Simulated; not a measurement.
# Al2O3 (R-3c): Na_Al, q = −2

How does the lattice of Al2O3 (R-3c) respond to Na_Al at charge −2, and which states lie at the filling edge? The model is a cell of 80 host atoms with 1 Al taken out and 1 Na put in.

Calculated with an electronic-structure code; plane-wave PAW DFT, PBEsol; relaxation and single points of a defect supercell at fixed charge in a uniform background.

## 1. Set-up

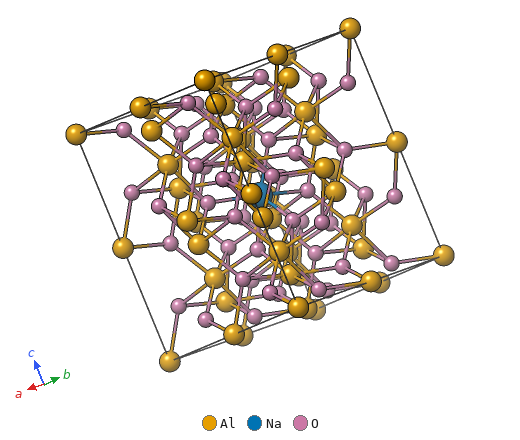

The starting structure, seen slightly off an axis (aluminium orange, sodium blue, oxygen pink). Bonds to atoms that aren't drawn are left out. Some periodic images of atoms are drawn too.

The cell holds 80 atoms: 31 Al, 1 Na and 48 O. Its edges and angles: a = 10.278 Å, b = 10.278 Å, c = 10.278 Å, α = 55.3°, β = 55.3°, γ = 55.3°. It derives from Al2O3 (space group R-3c). Nearest the centre at fractional (0.426, 0.426, 0.426): Na2 at 0.00 Å, O49 at 1.86 Å, O20 at 1.86 Å, O26 at 1.86 Å, O47 at 1.97 Å, O25 at 1.97 Å, O18 at 1.97 Å, Al1 at 2.66 Å. The cell carries charge −2.

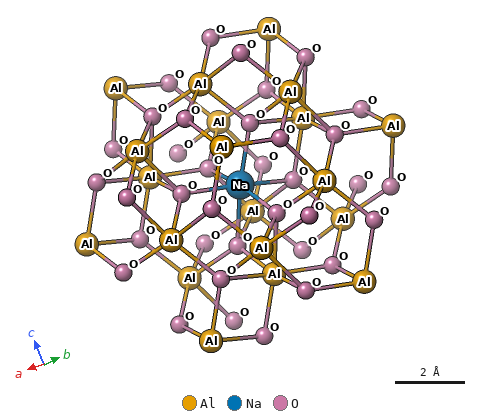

The atoms within 5 Å of the centre.

Known beforehand: the electronic dielectric constant, (3.29, 3.29, 3.26), and the static one, (9.66, 9.66, 11.75), from a response run on this crystal (DFPT, PBEsol) at that run's own cell.

The cell's shortest repeat is 9.5 Å.

## 2. Geometry, PBEsol

Each atom starts 0.05 Å or so off its site in a random direction: a symmetric start keeps its symmetry, and would miss off-centre moves and Jahn–Teller distortions. Forces are taken at one point at (¼, ¼, ¼). The cell holds 2 electrons more than the neutral one, with a uniform background that keeps it neutral on the whole.

File qm2.relax/input.yaml:

```yaml
crystal:
  lattice:
    - [4.77330533, 2.75586912, 8.67524507]
    - [-4.77330533, 2.75586912, 8.67524507]
    - [0.0, -5.51173823, 8.67524507]
  atoms:
    - { symbol: Al, position: [0.3239766, 0.3239766, 0.3239766] }
    - { symbol: Na, position: [0.4260234, 0.4260234, 0.4260234] }
    - { symbol: Al, position: [0.0739766, 0.0739766, 0.0739766] }
    - { symbol: Al, position: [0.1760234, 0.1760234, 0.1760234] }
    - { symbol: O, position: [0.22208415, 0.02791585, 0.375] }
    - { symbol: O, position: [0.47208415, 0.125, 0.27791585] }
    - { symbol: O, position: [0.02791585, 0.375, 0.22208415] }
    - { symbol: O, position: [0.375, 0.22208415, 0.02791585] }
    - { symbol: O, position: [0.125, 0.27791585, 0.47208415] }
    - { symbol: O, position: [0.27791585, 0.47208415, 0.125] }
    - { symbol: Al, position: [0.3239766, 0.3239766, 0.8239766] }
    - { symbol: Al, position: [0.4260234, 0.4260234, 0.9260234] }
    - { symbol: Al, position: [0.0739766, 0.0739766, 0.5739766] }
    - { symbol: Al, position: [0.1760234, 0.1760234, 0.6760234] }
    - { symbol: O, position: [0.22208415, 0.02791585, 0.875] }
    - { symbol: O, position: [0.47208415, 0.125, 0.77791585] }
    - { symbol: O, position: [0.02791585, 0.375, 0.72208415] }
    - { symbol: O, position: [0.375, 0.22208415, 0.52791585] }
    - { symbol: O, position: [0.125, 0.27791585, 0.97208415] }
    - { symbol: O, position: [0.27791585, 0.47208415, 0.625] }
    - { symbol: Al, position: [0.3239766, 0.8239766, 0.3239766] }
    - { symbol: Al, position: [0.4260234, 0.9260234, 0.4260234] }
    - { symbol: Al, position: [0.0739766, 0.5739766, 0.0739766] }
    - { symbol: Al, position: [0.1760234, 0.6760234, 0.1760234] }
    - { symbol: O, position: [0.22208415, 0.52791585, 0.375] }
    - { symbol: O, position: [0.47208415, 0.625, 0.27791585] }
    - { symbol: O, position: [0.02791585, 0.875, 0.22208415] }
    - { symbol: O, position: [0.375, 0.72208415, 0.02791585] }
    - { symbol: O, position: [0.125, 0.77791585, 0.47208415] }
    - { symbol: O, position: [0.27791585, 0.97208415, 0.125] }
    - { symbol: Al, position: [0.3239766, 0.8239766, 0.8239766] }
    - { symbol: Al, position: [0.4260234, 0.9260234, 0.9260234] }
    - { symbol: Al, position: [0.0739766, 0.5739766, 0.5739766] }
    - { symbol: Al, position: [0.1760234, 0.6760234, 0.6760234] }
    - { symbol: O, position: [0.22208415, 0.52791585, 0.875] }
    - { symbol: O, position: [0.47208415, 0.625, 0.77791585] }
    - { symbol: O, position: [0.02791585, 0.875, 0.72208415] }
    - { symbol: O, position: [0.375, 0.72208415, 0.52791585] }
    - { symbol: O, position: [0.125, 0.77791585, 0.97208415] }
    - { symbol: O, position: [0.27791585, 0.97208415, 0.625] }
    - { symbol: Al, position: [0.8239766, 0.3239766, 0.3239766] }
    - { symbol: Al, position: [0.9260234, 0.4260234, 0.4260234] }
    - { symbol: Al, position: [0.5739766, 0.0739766, 0.0739766] }
    - { symbol: Al, position: [0.6760234, 0.1760234, 0.1760234] }
    - { symbol: O, position: [0.72208415, 0.02791585, 0.375] }
    - { symbol: O, position: [0.97208415, 0.125, 0.27791585] }
    - { symbol: O, position: [0.52791585, 0.375, 0.22208415] }
    - { symbol: O, position: [0.875, 0.22208415, 0.02791585] }
    - { symbol: O, position: [0.625, 0.27791585, 0.47208415] }
    - { symbol: O, position: [0.77791585, 0.47208415, 0.125] }
    - { symbol: Al, position: [0.8239766, 0.3239766, 0.8239766] }
    - { symbol: Al, position: [0.9260234, 0.4260234, 0.9260234] }
    - { symbol: Al, position: [0.5739766, 0.0739766, 0.5739766] }
    - { symbol: Al, position: [0.6760234, 0.1760234, 0.6760234] }
    - { symbol: O, position: [0.72208415, 0.02791585, 0.875] }
    - { symbol: O, position: [0.97208415, 0.125, 0.77791585] }
    - { symbol: O, position: [0.52791585, 0.375, 0.72208415] }
    - { symbol: O, position: [0.875, 0.22208415, 0.52791585] }
    - { symbol: O, position: [0.625, 0.27791585, 0.97208415] }
    - { symbol: O, position: [0.77791585, 0.47208415, 0.625] }
    - { symbol: Al, position: [0.8239766, 0.8239766, 0.3239766] }
    - { symbol: Al, position: [0.9260234, 0.9260234, 0.4260234] }
    - { symbol: Al, position: [0.5739766, 0.5739766, 0.0739766] }
    - { symbol: Al, position: [0.6760234, 0.6760234, 0.1760234] }
    - { symbol: O, position: [0.72208415, 0.52791585, 0.375] }
    - { symbol: O, position: [0.97208415, 0.625, 0.27791585] }
    - { symbol: O, position: [0.52791585, 0.875, 0.22208415] }
    - { symbol: O, position: [0.875, 0.72208415, 0.02791585] }
    - { symbol: O, position: [0.625, 0.77791585, 0.47208415] }
    - { symbol: O, position: [0.77791585, 0.97208415, 0.125] }
    - { symbol: Al, position: [0.8239766, 0.8239766, 0.8239766] }
    - { symbol: Al, position: [0.9260234, 0.9260234, 0.9260234] }
    - { symbol: Al, position: [0.5739766, 0.5739766, 0.5739766] }
    - { symbol: Al, position: [0.6760234, 0.6760234, 0.6760234] }
    - { symbol: O, position: [0.72208415, 0.52791585, 0.875] }
    - { symbol: O, position: [0.97208415, 0.625, 0.77791585] }
    - { symbol: O, position: [0.52791585, 0.875, 0.72208415] }
    - { symbol: O, position: [0.875, 0.72208415, 0.52791585] }
    - { symbol: O, position: [0.625, 0.77791585, 0.97208415] }
    - { symbol: O, position: [0.77791585, 0.97208415, 0.625] }
  host:
    repeats: [2, 2, 2]
    atoms:
      - { symbol: Al, position: [0.6479532, 0.6479532, 0.6479532] }
      - { symbol: Al, position: [0.8520468, 0.8520468, 0.8520468] }
      # ... 8 more atoms of the perfect host
total_charge: -2
basis:
  ecutwfc: 420
  xc_grid: 2
hamiltonian:
  xc: pbesol
  pseudopotentials: { kind: paw, paw: { folder: soft_1 }, xc_functional: pbe }
kpoints:
  mp_grid: { grid: [1, 1, 1], shift: [0.25, 0.25, 0.25] }
scf:
  occupations: { method: fixed }
  max_iter: 60
output:
  forces: true
  charged_corrections:
    epsilon: [3.29, 3.29, 3.26]
    static_epsilon: [9.66, 9.66, 11.75]
    defect_position: [0.426023, 0.426023, 0.426023]
relax:
  f_tol: 0.02
  max_steps: 80
  random_displacement: { amplitude: 0.05, seed: 1172 }
checkpoint:
  write: "../qm2.relax.run"
  compress: false
  write_wavefunctions: true
  write_every: 100000
```

Run with:

```bash
> dft run input.yaml --threads 4 --pin off --max-ram 7536MiB --backend cpu --events-out ev --progress --plain --runs-dir out
```

Numbers of over 12 decimals in the logs are rounded to 6 here.

Output:

```text
[... repeated set-up lines and file paths are left out, and long positions are rounded to six places ...]
Engine: dft, aarch64-unknown-linux-gnu
Pseudopotentials: kind: paw
Pseudopotential: Al, paw, valence charge 3, recommended cutoff 420 eV (normal), soft_1/Al.paw
Pseudopotential: Na, paw, valence charge 9, recommended cutoff 420 eV (normal), soft_1/Na.paw
Pseudopotential: O, paw, valence charge 6, recommended cutoff 420 eV (normal), soft_1/O.paw
Functional definition: PBEsol
  exchange = pbesol_x
  correlation = pbesol_c
Crystal: 80 atoms, lattice volume = 684.717 Å³
Basis set: ecut = 420 eV, 13355 PW (Γ), exchange–correlation on 144×144×144 points (8 copies of the dense FFT grid, shifted against one another)
Bands: 276, of which v1, the nominal top of the filled ones, is band 196 counted from 1 (195 counted from 0)
Symmetry: 1 space group operations
k-points: 1
Non-local potential: Al, projectors of the file, l = 0: 2, l = 1: 2, l = 2: 1
Non-local potential: Na, projectors of the file, l = 0: 3, l = 1: 2, l = 2: 1
Non-local potential: O, projectors of the file, l = 0: 2, l = 1: 2, l = 2: 1
PAW form: soft (Blöchl's): semilocal exchange-correlation on the pseudo side does not see the compensation charge
PAW frozen core: Al, regenerated for the run's functional, and the local potential with it (the file was generated under x = pbe(κ = 0.804, μ = 0.219515), c = pbe(β = 0.066725))
PAW frozen core: Na, regenerated for the run's functional, and the local potential with it (the file was generated under x = pbe(κ = 0.804, μ = 0.219515), c = pbe(β = 0.066725))
PAW frozen core: O, regenerated for the run's functional, and the local potential with it (the file was generated under x = pbe(κ = 0.804, μ = 0.219515), c = pbe(β = 0.066725))
PAW one-centre angular grid: Al, 110 points (default); XC on 64 Gauss nodes
PAW one-centre angular grid: Na, 110 points (default); XC on 64 Gauss nodes
PAW one-centre angular grid: O, 110 points (default); XC on 64 Gauss nodes
Initial density: superposition of atomic densities (chi_scale 0.1, normalization cell, long waves kept (reshape's long-wave potential 0.21 eV rms))
Initial wavefunctions: pseudopotential atomic-orbital guess
Functional: x = pbesol(κ = 0.804, μ = 0.123457), c = pbesol(β = 0.046)
SCF iter   1: F=—  HF=-44779.570761 eV  |F-HF|=—  |Δ(HF+E_count)|=         —  Δρ=1.11e-1  dr2=9.51e1  ethr=3.10e-3  ⟨swp⟩=5.0  Hψ=833  notcnv=0  defer=78
preconditioner: auto → Resta (q_TF=auto, 2.486 Å⁻¹)  ε∞=3.3  [insulator: Δε(μ)=7.009 eV  Ē_g=18.570 eV  n_scr=174 (ndim 8)  ℏωp=28.0 eV  f_vac=0.000  ε∞_Penn≈3.3]
SCF iter   2: F=—  HF=-44754.444668 eV  |F-HF|=—  |Δ(HF+E_count)|=    2.51e1  Δρ=4.26e-2  dr2=9.61e0  ethr=3.10e-3  ⟨swp⟩=3.0  Hψ=488  notcnv=0  defer=78
SCF iter   3: F=—  HF=-44751.900993 eV  |F-HF|=—  |Δ(HF+E_count)|=    2.54e0  Δρ=1.92e-2  dr2=2.19e0  ethr=2.45e-3  ⟨swp⟩=2.0  Hψ=477  notcnv=0  defer=78
SCF iter   4: F=—  HF=-44751.329703 eV  |F-HF|=—  |Δ(HF+E_count)|=   5.71e-1  Δρ=2.68e-3  dr2=3.74e-2  ethr=5.59e-4  ⟨swp⟩=2.0  Hψ=323  notcnv=0  defer=78
SCF iter   5: F=—  HF=-44751.333723 eV  |F-HF|=—  |Δ(HF+E_count)|=   4.02e-3  Δρ=1.55e-3  dr2=1.22e-2  ethr=9.53e-6  ⟨swp⟩=3.0  Hψ=483  notcnv=0  defer=78
SCF iter   6: F=—  HF=-44751.331842 eV  |F-HF|=—  |Δ(HF+E_count)|=   1.88e-3  Δρ=4.69e-4  dr2=1.07e-3  ethr=3.12e-6  ⟨swp⟩=2.0  Hψ=357  notcnv=0  defer=78
SCF iter   7: F=—  HF=-44751.332368 eV  |F-HF|=—  |Δ(HF+E_count)|=   5.26e-4  Δρ=9.86e-5  dr2=6.52e-5  ethr=2.73e-7  ⟨swp⟩=2.0  Hψ=363  notcnv=0  defer=78
SCF iter   8: F=—  HF=-44751.332388 eV  |F-HF|=—  |Δ(HF+E_count)|=   2.00e-5  Δρ=5.05e-5  dr2=1.27e-5  ethr=2.55e-9  ⟨swp⟩=4.0  Hψ=836  notcnv=0
SCF iter   9: F=-44751.332386 eV  HF=-44751.332386 eV  |F-HF|=1.95e-7  |Δ(HF+E_count)|=   1.96e-6  Δρ=1.28e-5  dr2=8.13e-7  ethr=2.55e-9  ⟨swp⟩=4.0  Hψ=715  notcnv=0
SCF 1 converged in 9 iterations: F = -44751.332386 eV  dr2 = 8.13e-7
  greatest PAW one-centre occupation: 1.004 electrons in one spin orbital (limit 2), on the Na atom at site 1 (counted from 0), in its partial waves of l = 1
relax step   1: F+E_penalty+E_count = -44751.33238593 eV  Δ(F+E_penalty+E_count) = +0.000e0 eV  max|allowed force component| = 5.144e0 eV/Å  Δτ_max = 0.0000 Å  (9 SCF iters, dr2 threshold 1.00e-5 eV, accepted)
[... the SCF cycles and remarks between the steps are left out from here to the last step ...]
relax step   2: F+E_penalty+E_count = -44755.72554420 eV  Δ(F+E_penalty+E_count) = -4.393e0 eV  max|allowed force component| = 2.711e0 eV/Å  Δτ_max = 0.1145 Å  (6 SCF iters, dr2 threshold 1.00e-4 eV, accepted)
relax step   3: F+E_penalty+E_count = -44757.72851721 eV  Δ(F+E_penalty+E_count) = -2.003e0 eV  max|allowed force component| = 8.203e-1 eV/Å  Δτ_max = 0.1331 Å  (6 SCF iters, dr2 threshold 1.00e-4 eV, accepted)
relax step   4: F+E_penalty+E_count = -44757.78564174 eV  Δ(F+E_penalty+E_count) = -5.712e-2 eV  max|allowed force component| = 1.557e-1 eV/Å  Δτ_max = 0.0864 Å  (5 SCF iters, dr2 threshold 6.16e-5 eV, accepted)
relax step   5: F+E_penalty+E_count = -44757.78996147 eV  Δ(F+E_penalty+E_count) = -4.320e-3 eV  max|allowed force component| = 1.360e-2 eV/Å  Δτ_max = 0.0176 Å  (5 SCF iters, dr2 threshold 1.51e-6 eV, accepted)
iter 1 solved again at ethr=1.10e-10 eV; its pass at ethr=3.10e-3 eV (dr2=4.31e-7 eV) is discarded
SCF iter   1: F=—  HF=-44757.789953 eV  |F-HF|=—  |Δ(HF+E_count)|=         —  Δρ=7.92e-6  dr2=4.29e-7  ethr=1.10e-10  ⟨swp⟩=1.0  Hψ=627  notcnv=0  defer=74
SCF iter   2: F=—  HF=-44757.789962 eV  |F-HF|=—  |Δ(HF+E_count)|=   8.24e-6  Δρ=4.08e-6  dr2=1.54e-7  ethr=1.09e-10  ⟨swp⟩=3.0  Hψ=395  notcnv=0  defer=74
SCF iter   3: F=-44757.789962 eV  HF=-44757.789962 eV  |F-HF|=1.43e-8  |Δ(HF+E_count)|=   1.08e-8  Δρ=2.32e-6  dr2=3.38e-8  ethr=2.55e-11  ⟨swp⟩=4.0  Hψ=863  notcnv=0
SCF 6 converged in 3 iterations: F = -44757.789962 eV  dr2 = 3.38e-8
relax step   6: F+E_penalty+E_count = -44757.78996155 eV  Δ(F+E_penalty+E_count) = -8.210e-8 eV  max|allowed force component| = 1.329e-2 eV/Å  Δτ_max = 0.0000 Å  (3 SCF iters, accepted)
NSCF: frozen V_eff on 1 k-points
the band table was solved once a step of the walk had ended and its energy, with any forces and stress, was formed, with the checks that follow a solve (1418 applications of the Hamiltonian). They found nothing against the state; [...]
SCF converged after 3 iterations
Free energy (F): -44757.789962 eV
Harris-Foulkes:  -44757.789962 eV  (|F-HF|=1.43e-8)
Internal energy: -44757.789962 eV  (E = F + TS)
E sigma→0 (E₀):  -44757.789962 eV
Fermi energy:    7.913459 eV
--- Per-component energies (eV) ---
  E_band       = 301.132385
  E_kinetic    = 9223.739434
  E_local      = -17051.204857  (includes V_loc(G=0)·N_el)
  E_nonlocal   = 3108.620130
  E_hartree    = 6403.675754
  E_xc         = -4700.600431
  E_vxc        = -5460.017815  (∫ρ·V_xc dr)
  E_paw        = -22012.572433  (= ΣΔE_a)
  E_vpaw       = -2327.400797  (= ΣTr[D̂ρ^β])
  E_aug_tail   = 0.038213  (compensation charges beyond the density's cutoff)
  E_ewald      = -19731.827596
  E_core_change = 2.341825  (= ΣΔE_core)
  E_smearing   = -0.000000  (= −TS)
  E_closure    = -0.000000  (closes the sum)
  E_deformation_potential = -37.058500  (in the stress; not in F)
  Σ components = -44757.789962   (vs F -44757.789962, Δ=0.00e0)
--- Forces (eV/Å), atoms counted from 1 ---
  atom   1  Al     0.00138289    -0.00013120     0.00902247
  atom   2  Na     0.00010906     0.00029573     0.01329271
  [... 15 atoms left out ...]
  atom  18  O     -0.00183359     0.00403236     0.00631675
  [... 1 atom left out ...]
  atom  20  O     -0.00181242     0.00172112    -0.00776131
  [... 4 atoms left out ...]
  atom  25  O      0.00323891     0.00014596     0.00499499
  atom  26  O      0.00441229     0.00159340    -0.00802990
  [... 20 atoms left out ...]
  atom  47  O     -0.00232969    -0.00427910     0.00789809
  [... 1 atom left out ...]
  atom  49  O     -0.00091141    -0.00254831    -0.00751651
  [... 3 atoms left out ...]
  atom  53  Al     0.00151281     0.00110223     0.00088205
  [... 9 atoms left out ...]
  atom  63  Al    -0.00124703     0.00023285     0.00111939
  [... 17 atoms left out ...]
  max |Σ_I F_I| component: 1.16e-4 eV/Å
--- Charged-cell corrections in eV (Makov–Payne, q = -2.000 e, ε = [9.660, 9.660, 11.750]) ---
  F (periodic)     = -44757.789962  (uncorrected; the corrections below are reported, never added to it)
  E_corr1          = +0.915199  (monopole, q²α_M/2ε̄L, of the cell on which ε is isotropic)
  F Makov-Payne    = -44756.874763  (F + E_corr1; no measured alignment; for a localised charge, not one spread in a band: unchecked)
  no potential alignment in this run, which stands beside a crystal: run the host's input off dft write-host-input, and read the two finished runs by dft place-levels (neither reads a slab, a wire or a sheet, whose cell leaves a vacuum)
--- Band table (eV) ---
  k-point 0: bands = ["-39.2238", "-11.6753", "-11.6072", "-11.6067", [... 268 left out ...] "20.5456", "20.5474", "20.6536", "20.6933"]
--- Relaxed structure (6 steps of the walk, 6 accepted, 0 SCFs on fresh bases) ---
  F+E_penalty+E_count = -44757.78996155 eV   max|allowed force component| = 1.329e-2 eV/Å
  atoms:
    - { symbol: Al, position: [0.328183, 0.328295, 0.329182] }
    - { symbol: Na, position: [0.431326, 0.431429, 0.432327] }
    [... 15 atoms left out ...]
    - { symbol: O, position: [0.374108, 0.206433, 0.531687] }
    [... 1 atom left out ...]
    - { symbol: O, position: [0.254260, 0.476551, 0.649792] }
    [... 4 atoms left out ...]
    - { symbol: O, position: [0.206346, 0.530784, 0.375113] }
    - { symbol: O, position: [0.476423, 0.648907, 0.255266] }
    [... 20 atoms left out ...]
    - { symbol: O, position: [0.530682, 0.374214, 0.207310] }
    [... 1 atom left out ...]
    - { symbol: O, position: [0.648788, 0.254360, 0.477446] }
    [... 3 atoms left out ...]
    - { symbol: Al, position: [0.571438, 0.080632, 0.570254] }
    [... 9 atoms left out ...]
    - { symbol: Al, position: [0.569248, 0.571547, 0.081531] }
    [... 17 atoms left out ...]
```

Elapsed: 42 s, on 4 threads of Arm Neoverse V2, shared host; peak memory 1.4 GiB.

The steps of the relaxation:

| step | energy less that of the first step (eV) | largest force component (eV/Å) |
| --- | --- | --- |
| 1 | 0.0000 | 5.1441 |
| 2 | -4.3932 | 2.7108 |
| 3 | -6.3961 | 0.8203 |
| 4 | -6.4533 | 0.1557 |
| 5 | -6.4576 | 0.0136 |
| 6 | -6.4576 | 0.0133 |

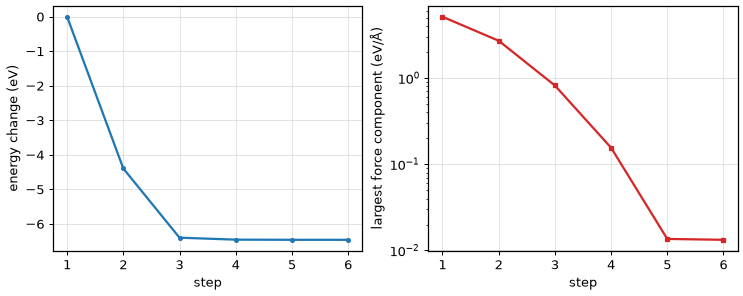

Energy and largest force along the relaxation.

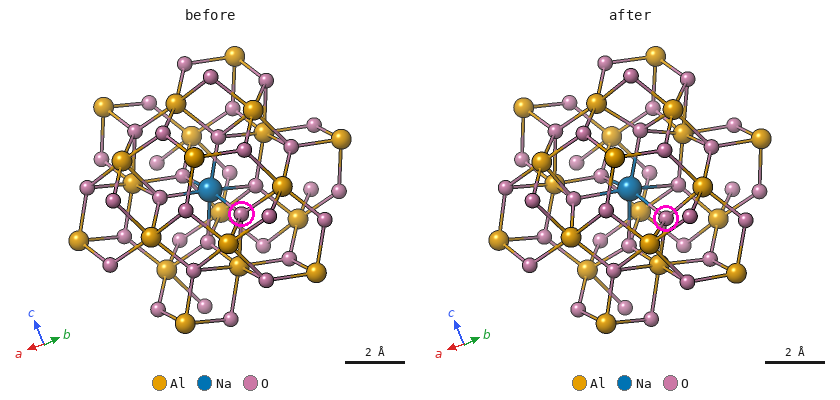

Before and after: the atoms that start within 5 Å of the centre. O26, which moves most, is ringed if it is among them.

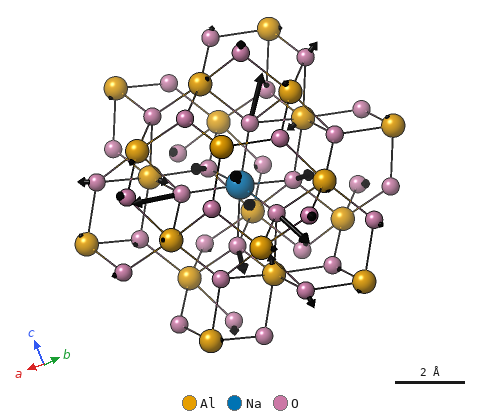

Displacements in the relaxation from the typed sites near the centre, exaggerated, the mean shift taken out; the longest in the cell stands for 0.23 Å.

The atoms that moved most (Å, from the sites as typed, ahead of the random displacement, the mean shift of all atoms taken out):

| atom | dx | dy | dz | length |
| --- | --- | --- | --- | --- |
| O26 | -0.093 | 0.208 | 0.051 | 0.233 |
| O20 | -0.134 | -0.184 | 0.051 | 0.233 |
| O49 | 0.226 | -0.024 | 0.051 | 0.233 |
| Na2 | 0.000 | 0.000 | 0.150 | 0.150 |
| O47 | 0.017 | 0.092 | -0.109 | 0.144 |
| O18 | 0.071 | -0.061 | -0.109 | 0.143 |
| O25 | -0.088 | -0.031 | -0.109 | 0.143 |
| Al1 | 0.000 | 0.000 | 0.121 | 0.121 |

The largest force component ends at 0.0133 eV/Å, within the tolerance of 0.02 eV/Å. The energy fell by 6.46 eV, counted from the randomly displaced start.

Neighbours of Na2 at the end:

| atom | distance (Å) |
| --- | --- |
| O49 | 2.029 |
| O20 | 2.029 |
| O26 | 2.029 |
| O25 | 2.217 |
| O18 | 2.217 |
| O47 | 2.217 |
| Al1 | 2.684 |
| Al33 | 2.773 |
| Al63 | 2.773 |
| Al53 | 2.773 |

(Part 1 of 2 ends here.)

[Logs are printed without paths, hosts, clocks, repeated set-up lines and the standing remarks that a program may print on its own settings, such as how far it seeks lower states.]

[Hosts, paths, dates, database ids (printed as entryN), source tags and the programs' standing remarks are cut or masked in the printed files.]

[A defect's name tells the site on which it was built; relaxed atoms can leave that site.]

[For some hosts the program warned that the k-mesh of the response run may be too coarse for force constants and the static dielectric constant; such warnings are not shown here.]
